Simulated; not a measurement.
# Energy of BP along an even scaling of the cell

System: BP (F-43m, 2 atoms in the cell).
Method: Kohn-Sham DFT of a periodic cell, revPBE0, built-in PAW, no spin polarisation.

The 6 runs differ only in the geometry, by an even scaling of the cell at fixed fractional positions. The structure derives from an entry of the Crystallography Open Database.

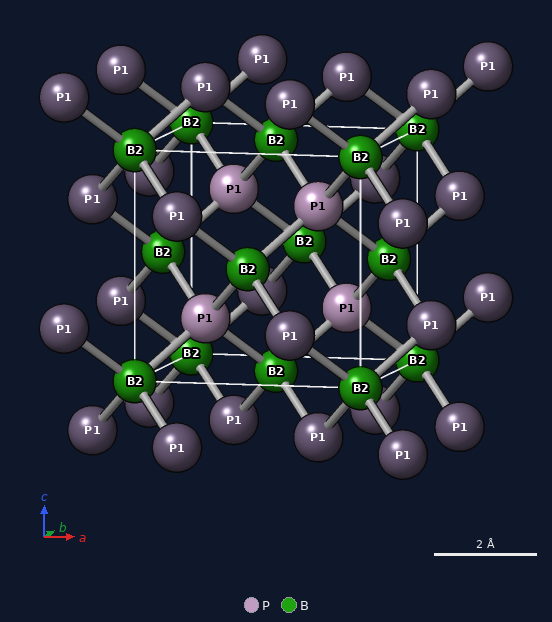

Figure 1. The structure of run 4 (ball-and-stick view of the cell 4 times as large as that of the calculation, set on its symmetry axes, seen slightly off an axis; neighbours outside the cell are drawn fainter; atoms are numbered from 1 in the order of the input).

## Input of run 4
```yaml
crystal:
  lattice:
    - [0.0, 2.284026928, 2.284026928]
    - [2.284026928, 0.0, 2.284026928]
    - [2.284026928, 2.284026928, 0.0]
  atoms:
    - { symbol: P, position: [0.75, 0.75, 0.75] }
    - { symbol: B, position: [0.0, 0.0, 0.0] }
hamiltonian:
  xc: revpbe0
  pseudopotentials: { kind: paw }
kpoints:
  mp_grid: { grid: [5, 5, 5] }
scf:
  occupations: { method: fermi_dirac, width: 0.05 }
output:
  forces: true
  stress: true
  eigenvalues: true
```

Command:
```bash
dft run input.yaml --threads 2 --pin off --max-ram 5632MiB --backend cpu --events-out ev --progress --plain --runs-dir out
```

Run 2 differs from it as follows:
```diff
-    - [0.0, 2.284026928, 2.284026928]
-    - [2.284026928, 0.0, 2.284026928]
-    - [2.284026928, 2.284026928, 0.0]
+    - [0.0, 2.2537713532, 2.2537713532]
+    - [2.2537713532, 0.0, 2.2537713532]
+    - [2.2537713532, 2.2537713532, 0.0]
```

## Results, with one run withheld

```csv
run,volume per atom (Å³),"free energy per atom, from the lowest run given (meV)",pressure (GPa),gap on the mesh (eV)
1,11.214,11.62,7.89,2.64
2,11.448,?,?,?
3,11.682,0.00,0.31,2.70
4,11.915,1.98,−2.98,2.73
5,12.149,8.56,−5.97,2.75
6,12.383,19.27,−8.70,2.78
```

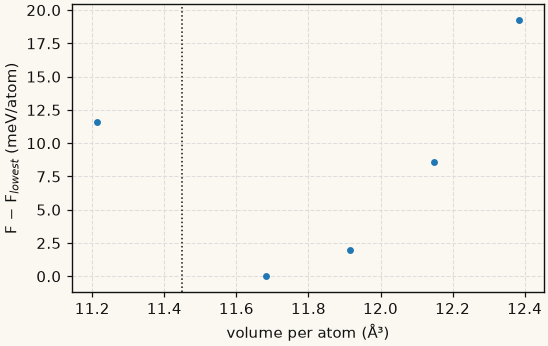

Figure 2. Free energy per atom of the runs given; the dotted line marks run 2.

Fit the runs given and predict run 2.

A cubic polynomial in V^(−2/3) (the Birch–Murnaghan form), fitted to the 5 runs given, misses them by at most 0.01 meV per atom. With x = V^(−2/3) − 0.19232 Å⁻², it reads F = 1.0466 − 1264.1 x + 3.7401e+05 x² − 1.1394e+05 x³ (meV per atom). At run 2 it gives 3.03 meV per atom, and the run itself gives 3.05. The slope of the fit gives a pressure −dF/dV of 3.92 GPa there, and the run prints 3.93 GPa. The fit has its minimum at 11.702 Å³ per atom, where V d²F/dV² gives 171 GPa: the bulk modulus at this level, since symmetry fixes the shape and the positions. The gap on the mesh goes, without turning, from 2.64 eV in run 1 to 2.78 eV in run 6; run 2 has 2.67 eV. These are gaps of this functional on this mesh, which can miss the band edges; they aren't the measured gap.

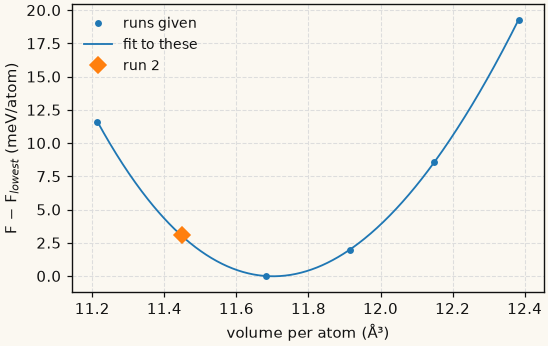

Figure 3. The fit and the withheld run.

## Output, shortened to warnings, some set-up lines, iterations and results (run 2)
```
Warning: output.stress: scf.convergence.dr2_threshold = 1e-7 eV (the SCF's general default) is looser than the 2e-10 eV advised for a printed stress (1e-10 eV for each atom of the cell: 2). What an SCF threshold leaves in a stress goes as its square root, and in the free energy as the threshold itself, and one threshold admits the most on a small cell: of the crystals measured, under no hybrid …
Warning: output.stress: scf.exx.energy_threshold = 1e-6 eV is looser than the 2e-8 eV advised for a stress under a hybrid functional (1e-8 eV for each atom of the cell: 2). Every SCF of the exchange loop can meet its threshold on dr2 while the loop round them stops early: no threshold on dr2 bounds what that leaves in the stress. Set scf.exx.energy_threshold to 2e-8 eV or tighter. The threshold …
Basis set: ecut = 420 eV, 459 PW (Γ), exchange–correlation on 48×48×48 points (8 copies of the dense FFT grid, shifted against one another)
Symmetry: 24 space group operations
k-points: 10 of 125 (time reversal used)
Initial density: superposition of atomic densities (neutral atoms: chi_scale 0, normalization atom), corrected by the library's trained network
[...]
SCF iter   1: F=—  HF=-915.476858 eV  |F-HF|=—  |Δ(HF+E_count)|=         —  Δρ=2.19e-3  dr2=4.88e-4  ethr=1.77e-3  ⟨swp⟩=6.8  Hψ=386  notcnv=0
SCF iter   2: F=-915.476979 eV  HF=-915.476931 eV  |F-HF|=4.75e-5  |Δ(HF+E_count)|=   7.31e-5  Δρ=1.04e-3  dr2=1.01e-4  ethr=6.10e-6  ⟨swp⟩=2.8  Hψ=156  notcnv=0  defer=1
SCF 1 stopped early in 2 iterations: F = -915.476979 eV  dr2 = 1.01e-4
SCF iter   1: F=—  HF=-915.644506 eV  |F-HF|=—  |Δ(HF+E_count)|=         —  Δρ=4.72e-3  dr2=2.71e-3  ethr=1.26e-5  ⟨swp⟩=5.8  Hψ=363  notcnv=0
SCF iter   2: F=—  HF=-915.643514 eV  |F-HF|=—  |Δ(HF+E_count)|=   9.92e-4  Δρ=2.16e-3  dr2=7.86e-4  ethr=1.26e-5  ⟨swp⟩=2.0  Hψ=120  notcnv=0
SCF iter   3: F=—  HF=-915.645967 eV  |F-HF|=—  |Δ(HF+E_count)|=   2.45e-3  Δρ=6.21e-4  dr2=5.54e-5  ethr=5.31e-7  ⟨swp⟩=2.0  Hψ=278  notcnv=0
SCF iter   4: F=—  HF=-915.645952 eV  |F-HF|=—  |Δ(HF+E_count)|=   1.53e-5  Δρ=7.77e-5  dr2=8.87e-6  ethr=5.31e-7  ⟨swp⟩=2.0  Hψ=120  notcnv=0
SCF iter   5: F=-915.646005 eV  HF=-915.646006 eV  |F-HF|=1.06e-6  |Δ(HF+E_count)|=   5.42e-5  Δρ=1.04e-4  dr2=2.19e-6  ethr=7.64e-9  ⟨swp⟩=3.9  Hψ=247  notcnv=0
SCF 2 stopped early in 5 iterations: F = -915.646005 eV  dr2 = 2.19e-6
SCF iter   1: F=—  HF=-915.646006 eV  |F-HF|=—  |Δ(HF+E_count)|=         —  Δρ=1.67e-5  dr2=5.53e-8  ethr=3.78e-7  ⟨swp⟩=3.8  Hψ=190  notcnv=0
SCF iter   2: F=-915.646006 eV  HF=-915.646006 eV  |F-HF|=3.44e-9  |Δ(HF+E_count)|=   4.16e-8  Δρ=6.87e-6  dr2=7.58e-9  ethr=6.01e-10  ⟨swp⟩=3.4  Hψ=169  notcnv=0  defer=1
SCF 3 converged in 2 iterations: F = -915.646006 eV  dr2 = 7.58e-9
  Residual-converged pass: ⟨swp⟩=3.0  Hψ=160  notcnv=0  max |occ|·‖R‖ = 1.7e-6 eV (tolerance 2.4e-6 eV)  dr2=7.63e-9  dr2_onsite=5.80e-10  max |Δocc| = 4.0e-20
hybrid outer 2: dexx = +6.175e-8 eV, tail = 1.68e-8 eV, Δε = 1.77e-3 eV (about 1.56e-4 eV left of the loop's levels)
hybrid SCF converged: 2 outer / 7 inner (+2 warm-up), last move |dexx| = 6.18e-8 eV, tail = 1.68e-8 eV
Stability not checked: this state was not tested for a lower state beside it, because the functional holds exact exchange (a hybrid, or Hartree-Fock), whose exchange loop this test does not read (fock_operator; see scf.lower_state_search)
Free energy (F): -915.646006 eV
Frozen-core exchange: fock
Harris-Foulkes:  -915.646006 eV  (|F-HF|=3.44e-9)
Internal energy: -915.646006 eV  (E = F + TS)
E sigma→0 (E₀):  -915.646006 eV
Fermi energy:    10.151913 eV
--- Per-component energies (eV) ---
  E_band       = 12.250744
  E_kinetic    = 122.641416
  E_local      = -64.939997  (includes V_loc(G=0)·N_el)
  E_nonlocal   = 43.696685
  E_hartree    = 16.834787
  E_xc         = -74.087871
  E_vxc        = -78.702879  (∫ρ·V_xc dr)
  E_exx        = -17.115342  (= α·E_x^exact, valence–valence)
  E_paw        = -655.145709  (= ΣΔE_a)
  E_vpaw       = -9.883377  (= ΣTr[D̂ρ^β])
  E_aug_tail   = 0.000000  (compensation charges beyond the density's cutoff)
  E_ewald      = -287.420573
  E_core_change = -0.109403  (= ΣΔE_core)
  E_smearing   = -0.000000  (= −TS)
  E_closure    = 0.000001  (closes the sum)
  Σ components = -915.646006   (vs F -915.646006, Δ=1.14e-13)
--- Forces (eV/Å), atoms counted from 1 ---
  atom   1  P      0.00000000    -0.00000000    -0.00000000
  atom   2  B     -0.00000000     0.00000000    -0.00000000
  max |Σ_I F_I| component: 3.33e-16 eV/Å
--- Stress (GPa, compression-positive) ---
        3.927404      -0.000000      -0.000000
       -0.000000       3.927404       0.000000
       -0.000000       0.000000       3.927404
  P = ⅓ Tr σ = 3.9274 GPa (39.274 kbar)
```

The program warns: the exchange loop's threshold is looser than advised for the stress; the SCF threshold is looser than advised for the printed stress. Points of doubt noted for this run: forces on files of another functional.

Cost: 6 timed runs behind this (revPBE0 single point; inputs of 2 atoms) took 3.3 to 3.4 s of wall time each (median 3.4 s), on 2 threads of Arm Neoverse V2. The hosts were shared, so the times are rough. The program was a development build.
